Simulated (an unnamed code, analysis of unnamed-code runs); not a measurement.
# CaZnF4 (I4_1/a): the host for defect calculations, part 3 of 3

Aim: the runs on the perfect crystal CaZnF4 (I4_1/a) that a defect calculation needs first.

unnamed code; plane-wave PAW DFT, LDA; relaxation of the host's cell and atoms (the session's first sound run).

So far: The structure; Host cell relaxation; Primitive cell on a dense mesh; Self-consistent run; Defect free supercell relaxed from its symmetric sites.

### 6. Defect free supercell relaxed from displaced atoms

This step: plane-wave PAW DFT, LDA; relaxation of the defect-free supercell from random displacements, a test of the host's stability (unnamed code).

Contents of pristine.rattled/input.yaml:

```yaml
crystal:
  lattice:
    - [5.154590531, 5.154590531, 0.0]
    - [-5.154590531, 5.154590531, 0.0]
    - [0.0, 0.0, 10.7402745465]
  atoms:
    - { symbol: Ca, position: [0.25, 0.25, 0.25] }
    - { symbol: Ca, position: [0.25, 0.75, 0.75] }
    - { symbol: Ca, position: [0.75, 0.25, 0.75] }
    - { symbol: Ca, position: [0.75, 0.75, 0.25] }
    - { symbol: Ca, position: [0.0, 0.0, 0.0] }
    - { symbol: Ca, position: [0.0, 0.5, 0.5] }
    - { symbol: Ca, position: [0.5, 0.0, 0.5] }
    - { symbol: Ca, position: [0.5, 0.5, 0.0] }
    - { symbol: Zn, position: [0.25, 0.25, 0.75] }
    - { symbol: Zn, position: [0.25, 0.75, 0.25] }
    - { symbol: Zn, position: [0.75, 0.25, 0.25] }
    - { symbol: Zn, position: [0.75, 0.75, 0.75] }
    - { symbol: Zn, position: [0.0, 0.0, 0.5] }
    - { symbol: Zn, position: [0.0, 0.5, 0.0] }
    - { symbol: Zn, position: [0.5, 0.0, 0.0] }
    - { symbol: Zn, position: [0.5, 0.5, 0.5] }
    - { symbol: F, position: [0.4707113079, 0.2128416103, 0.6584924318] }
    - { symbol: F, position: [0.4707113079, 0.7128416103, 0.1584924318] }
    - { symbol: F, position: [0.9707113079, 0.2128416103, 0.1584924318] }
    - { symbol: F, position: [0.9707113079, 0.7128416103, 0.6584924318] }
    - { symbol: F, position: [0.0371583897, 0.2207113079, 0.4084924318] }
    - { symbol: F, position: [0.0371583897, 0.7207113079, 0.9084924318] }
    - { symbol: F, position: [0.5371583897, 0.2207113079, 0.9084924318] }
    - { symbol: F, position: [0.5371583897, 0.7207113079, 0.4084924318] }
    - { symbol: F, position: [0.4628416103, 0.2792886921, 0.4084924318] }
    - { symbol: F, position: [0.4628416103, 0.7792886921, 0.9084924318] }
    - { symbol: F, position: [0.9628416103, 0.2792886921, 0.9084924318] }
    - { symbol: F, position: [0.9628416103, 0.7792886921, 0.4084924318] }
    - { symbol: F, position: [0.0292886921, 0.2871583897, 0.6584924318] }
    - { symbol: F, position: [0.0292886921, 0.7871583897, 0.1584924318] }
    - { symbol: F, position: [0.5292886921, 0.2871583897, 0.1584924318] }
    - { symbol: F, position: [0.5292886921, 0.7871583897, 0.6584924318] }
    - { symbol: F, position: [0.2207113079, 0.4628416103, 0.0915075682] }
    - { symbol: F, position: [0.2207113079, 0.9628416103, 0.5915075682] }
    - { symbol: F, position: [0.7207113079, 0.4628416103, 0.5915075682] }
    - { symbol: F, position: [0.7207113079, 0.9628416103, 0.0915075682] }
    - { symbol: F, position: [0.2871583897, 0.4707113079, 0.8415075682] }
    - { symbol: F, position: [0.2871583897, 0.9707113079, 0.3415075682] }
    - { symbol: F, position: [0.7871583897, 0.4707113079, 0.3415075682] }
    - { symbol: F, position: [0.7871583897, 0.9707113079, 0.8415075682] }
    - { symbol: F, position: [0.2128416103, 0.0292886921, 0.8415075682] }
    - { symbol: F, position: [0.2128416103, 0.5292886921, 0.3415075682] }
    - { symbol: F, position: [0.7128416103, 0.0292886921, 0.3415075682] }
    - { symbol: F, position: [0.7128416103, 0.5292886921, 0.8415075682] }
    - { symbol: F, position: [0.2792886921, 0.0371583897, 0.0915075682] }
    - { symbol: F, position: [0.2792886921, 0.5371583897, 0.5915075682] }
    - { symbol: F, position: [0.7792886921, 0.0371583897, 0.5915075682] }
    - { symbol: F, position: [0.7792886921, 0.5371583897, 0.0915075682] }
basis:
  ecutwfc: 420
  xc_grid: 2
hamiltonian:
  xc: lda
kpoints:
  mp_grid: { grid: [1, 1, 1] }
scf:
  occupations: { method: fermi_dirac, width: 0.01 }
  max_iter: 80
output:
  forces: true
relax:
  f_tol: 0.01
  max_steps: 120
  random_displacement: { amplitude: 0.08, seed: 57 }
checkpoint:
  write: "../pristine.rattled.run"
  compress: false
  write_wavefunctions: false
  write_every: 100000
```

The run is started by

```sh
> dft run input.yaml --threads 4 --pin off --max-ram 7536MiB --backend cpu --events-out ev --progress --plain --runs-dir out
```

Numbers of over 12 decimals in the logs are rounded to 6 here.

The log of the run:

```text
[...]
Crystal: 48 atoms, lattice volume = 570.734 Å³
Basis set: ecut = 420 eV, 11163 PW (Γ), exchange–correlation on 100×100×144 points (8 copies of the dense FFT grid, shifted against one another)
Bands: 248, of which v1, the nominal top of the filled ones, is band 200 counted from 1 (199 counted from 0)
Symmetry: 1 space group operations
k-points: 1
[...]
SCF iter   1: F=—  HF=-65612.709432 eV  |F-HF|=—  |Δ(HF+E_count)|=         —  Δρ=2.21e-2  dr2=1.92e0  ethr=1.77e-3  ⟨swp⟩=6.0  Hψ=1005  notcnv=0  defer=37
[...]
SCF iter   8: F=-65612.140207 eV  HF=-65612.140207 eV  |F-HF|=2.49e-7  |Δ(HF+E_count)|=   1.98e-6  Δρ=7.89e-6  dr2=3.38e-7  ethr=6.25e-10  ⟨swp⟩=4.0  Hψ=780  notcnv=0
SCF 1 converged in 8 iterations: F = -65612.140207 eV  dr2 = 3.38e-7
[...]
relax step   1: F+E_penalty+E_count = -65612.14020686 eV  Δ(F+E_penalty+E_count) = +0.000e0 eV  max|allowed force component| = 1.703e0 eV/Å  Δτ_max = 0.0000 Å  (8 SCF iters, dr2 threshold 2.50e-6 eV, accepted)
[...]
relax step   2: F+E_penalty+E_count = -65613.14443170 eV  Δ(F+E_penalty+E_count) = -1.004e0 eV  max|allowed force component| = 8.811e-1 eV/Å  Δτ_max = 0.0780 Å  (7 SCF iters, dr2 threshold 1.00e-4 eV, accepted)
relax step   3: F+E_penalty+E_count = -65613.52086732 eV  Δ(F+E_penalty+E_count) = -3.764e-1 eV  max|allowed force component| = 1.442e-2 eV/Å  Δτ_max = 0.0875 Å  (7 SCF iters, dr2 threshold 4.85e-5 eV, accepted)
relax step   4: F+E_penalty+E_count = -65613.52086954 eV  Δ(F+E_penalty+E_count) = -2.219e-6 eV  max|allowed force component| = 1.486e-2 eV/Å  Δτ_max = 0.0000 Å  (4 SCF iters, accepted)
SCF iter   1: F=—  HF=-65613.524563 eV  |F-HF|=—  |Δ(HF+E_count)|=         —  Δρ=1.48e-3  dr2=5.36e-3  ethr=3.17e-5  ⟨swp⟩=3.0  Hψ=437  notcnv=0  defer=41
[...]
SCF iter   7: F=-65613.521428 eV  HF=-65613.521428 eV  |F-HF|=5.62e-8  |Δ(HF+E_count)|=   7.32e-8  Δρ=3.07e-6  dr2=4.94e-8  ethr=2.50e-11  ⟨swp⟩=4.0  Hψ=787  notcnv=0
SCF 5 converged in 7 iterations: F = -65613.521428 eV  dr2 = 4.94e-8
relax step   5: F+E_penalty+E_count = -65613.52142817 eV  Δ(F+E_penalty+E_count) = -5.586e-4 eV  max|allowed force component| = 1.096e-3 eV/Å  Δτ_max = 0.0103 Å  (7 SCF iters, accepted)
SCF converged after 7 iterations
Free energy (F): -65613.521428 eV
[...]
Internal energy: -65613.521428 eV  (E = F + TS)
E sigma→0 (E₀):  -65613.521428 eV
Fermi energy:    6.208043 eV
[...]
--- Forces (eV/Å), atoms counted from 1 ---
  atom   1  Ca    -0.00006150     0.00011635    -0.00004762
  atom   2  Ca     0.00017157     0.00003322    -0.00051288
  atom   3  Ca     0.00034071     0.00046703     0.00028837
  atom   4  Ca    -0.00017418    -0.00027998     0.00012678
  atom   5  Ca    -0.00012541    -0.00007011     0.00043391
  atom   6  Ca    -0.00019889    -0.00011344    -0.00051332
  atom   7  Ca     0.00023658     0.00028561    -0.00044447
  atom   8  Ca     0.00033984     0.00012389     0.00031586
  atom   9  Zn     0.00029462     0.00024796     0.00011503
  atom  10  Zn    -0.00021051     0.00029900    -0.00041759
  atom  11  Zn    -0.00055708    -0.00024733    -0.00026033
  atom  12  Zn     0.00049287     0.00017600     0.00061004
  atom  13  Zn     0.00072261    -0.00018475    -0.00026564
  atom  14  Zn    -0.00038694     0.00023683     0.00034513
  atom  15  Zn    -0.00018667    -0.00049791     0.00037702
  atom  16  Zn     0.00010058     0.00060792     0.00004310
  atom  17  F     -0.00009488     0.00063059    -0.00051844
  atom  18  F      0.00041534    -0.00013978    -0.00029873
  atom  19  F      0.00043644    -0.00086232     0.00058007
  atom  20  F     -0.00033044     0.00057891    -0.00000369
  atom  21  F     -0.00009549     0.00036076    -0.00000075
  atom  22  F      0.00053191     0.00019153    -0.00007549
  atom  23  F      0.00031710    -0.00011448    -0.00023336
  atom  24  F     -0.00062930    -0.00012819    -0.00022352
  atom  25  F     -0.00031408     0.00063682    -0.00048257
  atom  26  F      0.00014099    -0.00025495    -0.00027218
  atom  27  F     -0.00010855    -0.00046952     0.00109641
  atom  28  F     -0.00052429    -0.00008112     0.00013002
  atom  29  F      0.00005145     0.00052870     0.00064068
  atom  30  F      0.00030114    -0.00080570     0.00007853
  atom  31  F      0.00066236    -0.00079419    -0.00032690
  atom  32  F      0.00018081     0.00007751    -0.00010602
  atom  33  F      0.00015110    -0.00048486    -0.00016425
  atom  34  F     -0.00021224     0.00068588     0.00057971
  atom  35  F      0.00030883     0.00035438     0.00021093
  atom  36  F      0.00049551    -0.00036746    -0.00067436
  atom  37  F      0.00001772     0.00015910    -0.00050790
  atom  38  F     -0.00028164    -0.00042536     0.00040962
  atom  39  F     -0.00044362    -0.00039899     0.00036720
  atom  40  F      0.00002994     0.00073873    -0.00052805
  atom  41  F     -0.00028912     0.00050474    -0.00008224
  atom  42  F     -0.00089140    -0.00053255    -0.00046793
  atom  43  F     -0.00016011    -0.00051163    -0.00048256
  atom  44  F     -0.00017232     0.00013564     0.00002180
  atom  45  F      0.00051607    -0.00030730     0.00047287
  atom  46  F     -0.00050486     0.00051502    -0.00004763
  atom  47  F     -0.00057052     0.00040191     0.00003804
  atom  48  F      0.00033880    -0.00072336     0.00069643
  max |Σ_I F_I| component: 2.99e-4 eV/Å
--- Relaxed structure (5 steps of the walk, 5 accepted, 0 SCFs on fresh bases) ---
  F+E_penalty+E_count = -65613.52142817 eV   max|allowed force component| = 1.096e-3 eV/Å
  atoms:
    - { symbol: Ca, position: [0.251081, 0.249760, 0.250945] }
    - { symbol: Ca, position: [0.250392, 0.749559, 0.750972] }
    - { symbol: Ca, position: [0.750365, 0.249563, 0.750944] }
    - { symbol: Ca, position: [0.751081, 0.749775, 0.250961] }
    - { symbol: Ca, position: [0.000917, -4.265989480222099e-5, 0.000938] }
    - { symbol: Ca, position: [0.000555, 0.499376, 0.500954] }
    - { symbol: Ca, position: [0.500536, -0.000645, 0.500977] }
    - { symbol: Ca, position: [0.500914, 0.499981, 0.000972] }
    - { symbol: Zn, position: [0.250350, 0.249999, 0.750952] }
    - { symbol: Zn, position: [0.251011, 0.749307, 0.250970] }
    - { symbol: Zn, position: [0.751091, 0.249302, 0.250952] }
    - { symbol: Zn, position: [0.750418, 0.749983, 0.750939] }
    - { symbol: Zn, position: [0.000251, -0.000270, 0.500943] }
    - { symbol: Zn, position: [0.001188, 0.499568, 0.000924] }
    - { symbol: Zn, position: [0.501211, -0.000368, 0.000944] }
    - { symbol: Zn, position: [0.500236, 0.499673, 0.500940] }
    - { symbol: F, position: [0.471307, 0.212811, 0.659432] }
    - { symbol: F, position: [0.472018, 0.714785, 0.158934] }
    - { symbol: F, position: [0.972029, 0.214886, 0.158817] }
    - { symbol: F, position: [0.971344, 0.712810, 0.659398] }
    - { symbol: F, position: [0.036771, 0.220376, 0.408980] }
    - { symbol: F, position: [0.036421, 0.720839, 0.909279] }
    - { symbol: F, position: [0.536499, 0.220882, 0.909315] }
    - { symbol: F, position: [0.536899, 0.720376, 0.409076] }
    - { symbol: F, position: [0.465030, 0.278428, 0.409303] }
    - { symbol: F, position: [0.464683, 0.778941, 0.909051] }
    - { symbol: F, position: [0.964804, 0.278937, 0.908919] }
    - { symbol: F, position: [0.965149, 0.778481, 0.409249] }
    - { symbol: F, position: [0.029417, 0.284529, 0.658839] }
    - { symbol: F, position: [0.030132, 0.786601, 0.159411] }
    - { symbol: F, position: [0.530142, 0.286615, 0.159453] }
    - { symbol: F, position: [0.529414, 0.784633, 0.658945] }
    - { symbol: F, position: [0.221909, 0.465023, 0.093239] }
    - { symbol: F, position: [0.221404, 0.962631, 0.592293] }
    - { symbol: F, position: [0.721405, 0.462688, 0.592310] }
    - { symbol: F, position: [0.721913, 0.965048, 0.093272] }
    - { symbol: F, position: [0.285969, 0.470579, 0.843178] }
    - { symbol: F, position: [0.287328, 0.970621, 0.342335] }
    - { symbol: F, position: [0.787317, 0.470622, 0.342335] }
    - { symbol: F, position: [0.785913, 0.970575, 0.843188] }
    - { symbol: F, position: [0.214262, 0.028684, 0.842362] }
    - { symbol: F, position: [0.215647, 0.528713, 0.343219] }
    - { symbol: F, position: [0.715597, 0.028745, 0.343212] }
    - { symbol: F, position: [0.714253, 0.528698, 0.842367] }
    - { symbol: F, position: [0.280038, 0.036763, 0.092271] }
    - { symbol: F, position: [0.279543, 0.534362, 0.593246] }
    - { symbol: F, position: [0.779540, 0.034347, 0.593236] }
    - { symbol: F, position: [0.780053, 0.536776, 0.092266] }
```

The job ended after 8.1 s (4 threads of Intel Xeon Platinum 8488C (Sapphire Rapids), shared host; peak memory 0.84 GiB; 28 s of CPU time).

Relaxation path:

```csv
step,energy less that of the first step (eV),largest force component (eV/Å)
1,0.0000,1.7035
2,-1.0042,0.8811
3,-1.3807,0.0144
4,-1.3807,0.0149
5,-1.3812,0.0011
```

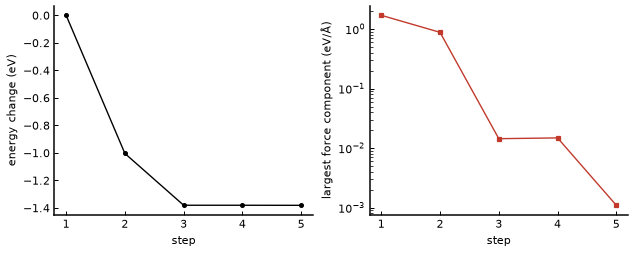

Energy and largest force along the relaxation.

The atoms that moved most (Å, from the sites as typed, ahead of the random displacement, the mean shift of all atoms taken out):

```csv
atom,dx,dy,dz,length
F36,-0.011,0.015,0.009,0.021
F33,-0.011,0.015,0.008,0.020
F47,0.010,-0.015,0.008,0.020
F46,0.010,-0.015,0.008,0.020
F19,-0.009,0.015,-0.007,0.019
F29,0.009,-0.015,-0.007,0.019
F18,-0.009,0.015,-0.006,0.018
F32,0.008,-0.015,-0.005,0.018
```

The relaxation ends 29 meV an atom lower than the displaced start, with a largest force component of 0.0011 eV/Å.

### 7. Results

```yaml
primitive_cell_vectors_lengths: 6.490, 6.490, 6.490 Å
supercell_relaxed_in_its_symmetry_less_the_displaced_and_relaxed_one: 0.000 eV
energy_an_atom_at_the_zone_centre_alone_less_that_on_the_dense_mesh: 0.003 eV
```

**Reading.** Step 2: The cell shrank by 6.2 % in volume. Step 2: First to last step the energy falls by 0.166 eV, across changes of basis; the largest move, 0.031 Å, is that of F6 and 7 other atoms alike. Step 6: The energy fell by 1.381 eV from the randomly displaced start; against the sites as typed, F36 ends farthest off, by 0.02 Å, once the mean shift is taken out. The displaced cell ends within 0.01 eV of the symmetric one relaxed in its symmetry, so no lower structure shows in this supercell. All at zero temperature.

[Logs are printed without paths, hosts, clocks, repeated set-up lines and the standing remarks that a program may print on its own settings, such as how far it seeks lower states.]

[Hosts, paths, dates, database ids (printed as entryN), source tags and the programs' standing remarks are cut or masked in the printed files.]

[Runs of the host that timed out are not shown.]

[For some hosts the program warned that the k-mesh of the response run may be too coarse for force constants and the static dielectric constant; such warnings are not always shown.]
